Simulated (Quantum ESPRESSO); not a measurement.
# Density of states of MoS₂ by LDA, LDA+U and PBEsol

MoS₂ in the trigonal space group R3m, a = 3.160 Å and c = 18.450 Å. The same cell was run in Quantum ESPRESSO with LDA, LDA+U and PBEsol. Each set counts from its own valence-band top. Curves are smoothed (Gaussian, σ = 0.1 eV). An effective U acts on Mo d (4.4 eV).

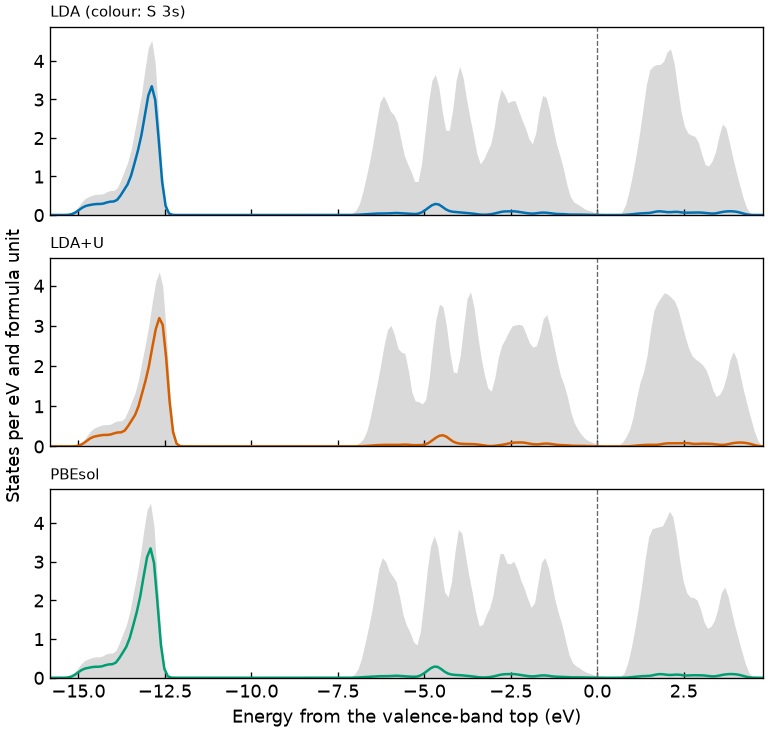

Means are taken over the group of filled bands that holds most of a shell.

| level | gap (eV) | mean energy of filled S 3s (eV) | mean energy of filled S 3p (eV) | mean energy of filled Mo 4d (eV) |
| --- | --- | --- | --- | --- |
| LDA | 0.88 | −13.22 | −3.84 | −3.46 |
| LDA+U | 0.87 | −12.99 | −3.62 | −3.31 |
| PBEsol | 0.91 | −13.26 | −3.85 | −3.46 |

PBEsol gives the widest gap, 0.91 eV, and LDA+U the narrowest, 0.87 eV. Counted from the valence-band top, the filled S 3s states lie at −12.99 eV on average with LDA+U and at −13.26 eV with PBEsol.

Unless a measurement is named, the values are calculated.

Measured cost of this study's runs, whether or not they are used above (MoS2, 3 atoms, k-mesh 10×10×10, cutoff 544.2 eV), all on 4 MPI ranks of Arm Neoverse V2, shared host:

| program | run | level | wall time |
| --- | --- | --- | --- |
| Quantum ESPRESSO's pw.x | SCF | LDA | 43 s |
| Quantum ESPRESSO's projwfc.x | projections | LDA | 1.8 s |
| Quantum ESPRESSO's pw.x | SCF | LDA+U | 59 s |
| Quantum ESPRESSO's projwfc.x | projections | LDA+U | 1.8 s |
| Quantum ESPRESSO's pw.x | SCF | PBEsol | 48 s |
| Quantum ESPRESSO's projwfc.x | projections | PBEsol | 1.9 s |

Each time is that of one step. Some steps read the files of earlier runs, which need not all be listed here.

[This study's Quantum ESPRESSO runs used version 7.5.]
